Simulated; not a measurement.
## MgO (Periclase, Fm-3m): mode 4 T1u against volume, fitted and tested on a withheld row

The database entry behind the starting cell differs from later determinations by our own check (about 0.1 % long), so it need not match the best structure at ambient conditions.

System: MgO (Periclase, Fm-3m), 1 O and 1 Mg in the cell. From the study “Phonons of MgO (Periclase, Fm-3m) against volume”.

Method: DFT PBEsol, scalar-relativistic, plane waves, PAW; PAW set soft_1. Settings shared by all rows: cutoff 420 eV. These are harmonic frequencies at zero temperature: anharmonic shifts, linewidths and thermal expansion are left out. The PAW files were made for PBE; the program adapts parts of them to the functional of the run, but their partial waves stay those of PBE, an approximation that was not tested in this session. Only the zone centre was solved, so an instability at another wavevector cannot show here.

Without the LO-TO term; each mode is tracked from rest by its pattern, and modes that stay within 0.3 cm⁻¹ of each other stand once; shape and atoms are relaxed in each cell where symmetry leaves them free.

Computed values, one withheld:

| volume (Å³/atom) | mode 4 T1u (cm⁻¹) |
| --- | --- |
| 8.4243 | 486.7 |
| 8.6115 | 465.6 |
| 8.7987 | ? |
| 8.9859 | 425.2 |
| 9.1731 | 405.9 |
| 9.2668 | 396.5 |
| 9.3604 | 387.2 |
| 9.5476 | 368.9 |
| 9.7348 | 351.0 |
| 9.922 | 333.5 |

Choose a law, fit it, and give the withheld mode 4 T1u (volume = 8.7987 Å³/atom).

**Law.** A mode obeys ln ω = const − γ ln V where its Grüneisen parameter γ is constant; over this range γ drifts, so a cubic in u = ln(V/9.2668) is fitted. In symbols, ln ω = c0 + c1 u + c2 u² + c3 u³, with mode 4 T1u in cm⁻¹.

**Fit.** Least squares on 9 rows gives c0 = 5.9827, c1 = -2.3433, c2 = -2.4584 and c3 = -4.5855.

| volume (Å³/atom) | ln ω | computed | fit | computed − fit |
| --- | --- | --- | --- | --- |
| 8.4243 | 6.1876 | 486.7 | 486.72 | -0.02 |
| 8.6115 | 6.1433 | 465.6 | 465.51 | 0.09 |
| 8.9859 | 6.0526 | 425.2 | 425.23 | -0.03 |
| 9.1731 | 6.0061 | 405.9 | 405.96 | -0.06 |
| 9.2668 | 5.9827 | 396.5 | 396.51 | -0.01 |
| 9.3604 | 5.9589 | 387.2 | 387.18 | 0.02 |
| 9.5476 | 5.9105 | 368.9 | 368.87 | 0.03 |
| 9.7348 | 5.8608 | 351.0 | 350.98 | 0.02 |
| 9.922 | 5.8096 | 333.5 | 333.51 | -0.01 |

At u = 0 the slope gives γ = −c1 = 2.34, and γ changes by −2 c2 = 4.92 per unit of ln V.

**Prediction.** At volume = 8.7987 Å³/atom, the fit gives ln ω = 6.0982, so the law predicts 445.05 cm⁻¹. The computed value is 445.1 cm⁻¹, within one unit of its last digit of the prediction. The row lies between fitted rows, so this is an interpolation.

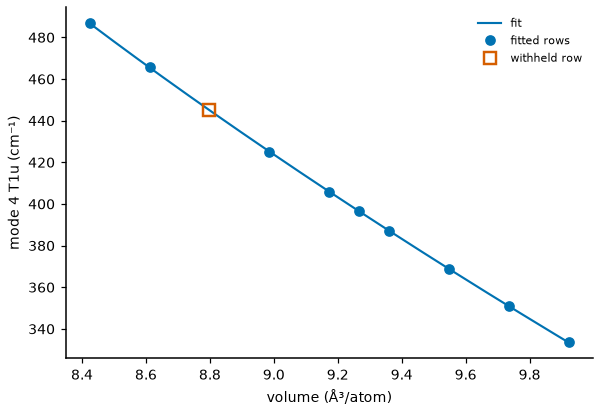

The rows, the fitted law and the withheld row.

Wall times in the study that this comes from, which may hold more runs than are used here (PBEsol, MgO, 2 atoms, cutoff 420 eV), all on 4 threads of Arm Neoverse N1, shared host:

| run | k-mesh | runs | wall time |
| --- | --- | --- | --- |
| cell relaxation | 10×10×10 | 1 | 2.2 s |
| cell relaxation | 12×12×12 | 1 | 1.5 s |
| DFPT phonons and Raman tensors | 12×12×12 | 1 | 1.7 min |
| SCF | 12×12×12 | 9 | 0.61 to 1.2 s each |
| DFPT phonons | 12×12×12 | 9 | 6.5 to 8.6 s each |

[Hosts, paths, dates, database ids (printed as entryN), source tags and the programs' standing remarks are cut or masked in the printed files.]
